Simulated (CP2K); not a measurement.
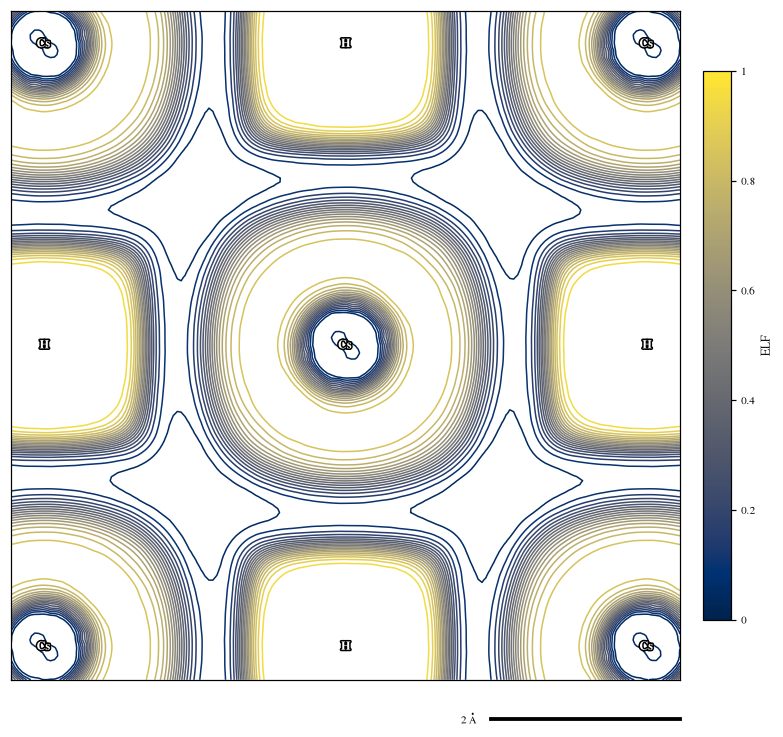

CsH. Electron localisation function on the (100) plane of the conventional cell.

Space group Fm-3m.

Theory: Kohn-Sham DFT of a periodic cell, PBE, GTH-PBE with UZH-TZVP basis in CP2K 2026.2.

In a pseudopotential calculation such maps are meaningful between the atoms, not at the nuclei.

```
Cs H
1.0
     4.50851    2.60299   -3.68119
     0.00000    5.20598    3.68119
     4.50851   -2.60299    3.68119
Cs H
4 4
Direct
  0.00000 0.00000 0.00000
  0.00000 0.50000 0.50000
  0.50000 0.50000 0.00000
  0.50000 0.00000 0.50000
  0.00000 0.50000 0.00000
  0.00000 0.00000 0.50000
  0.50000 0.00000 0.00000
  0.50000 0.50000 0.50000
```

### Describe what can be read from this map.

- The section cuts through Cs and H sites.
- Cs–H (3.19 Å): the ELF climbs to about 1 towards the hydrogen.
- The features right at Cs lie inside the core regions, where the map follows smoothed inner orbitals and isn't to be read closely.

The PBE single point behind this (2 atoms in its input) took 37 s of wall time on one thread of Arm Neoverse V2. Launch command: `OMP_NUM_THREADS=1 cp2k.psmp -i csh_scf.inp -o csh_scf.out`. The host was shared, so the time is rough.
